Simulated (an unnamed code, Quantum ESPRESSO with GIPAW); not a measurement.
# Second-order quadrupolar lines: ²³Na in NaOH

NaOH (space group R3m, No. 160). GIPAW with PBEsol, as programmed for Quantum ESPRESSO, gave the shielding tensors, after the atoms had been relaxed in the given cell. The field gradients at the nuclei come from a PBEsol calculation by the unnamed code on the same atoms. A straight line, fitted to 4 measured shifts of other solids with a scatter of 2.1 ppm, turns shielding into shift; the zero is Na⁺ in water. ²³Na has spin 3/2. Drawn is its central transition under fast spinning, to second order in the quadrupolar coupling, with 0.26 ppm of broadening; dotted lines mark the isotropic shift.

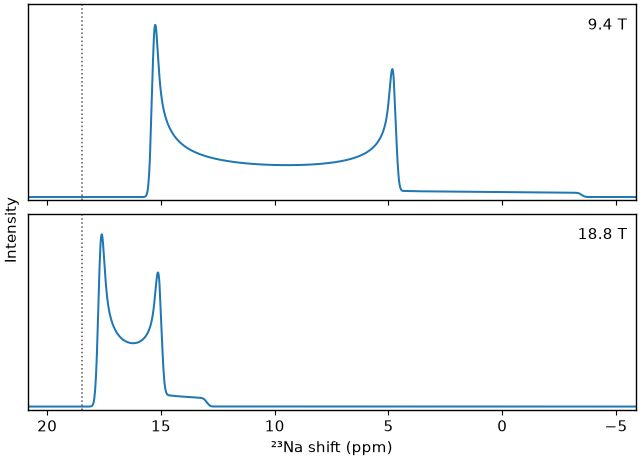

| site | neighbours | atoms in the computed cell | shift (ppm) | C_Q (MHz) | η |
| --- | --- | --- | --- | --- | --- |
| Na | six O at 2.38 to 2.74 Å | 1 | 18.5 | 1.99 | 0.00 |

The steps and horns of the line aren't separate sites; they belong to crystallites turned differently against the field. The second-order effect pulls the line to the right of its isotropic position, the centre of gravity of Na by 8.8 ppm at 9.4 T and by 2.2 ppm at 18.8 T. In ppm it falls with the square of the field, so the width shrinks by the same factor, 4.0. NMR of NaOH has been measured on another structure (Cmcm).

Wall times in the study that this comes from, which may hold more runs than are used here (PBEsol, NaHO, 3 atoms, k-mesh 7×7×7), on shared hosts:

| program | run | cutoff | hardware | wall time |
| --- | --- | --- | --- | --- |
| unnamed code | SCF and fields at the nuclei | 420 eV | 4 threads of Arm Neoverse V1 | 1.2 s |

Each time is that of one step. Some steps read the files of earlier runs, which need not all be listed here.

[This study's Quantum ESPRESSO runs used a patched development version (8.0dev).]
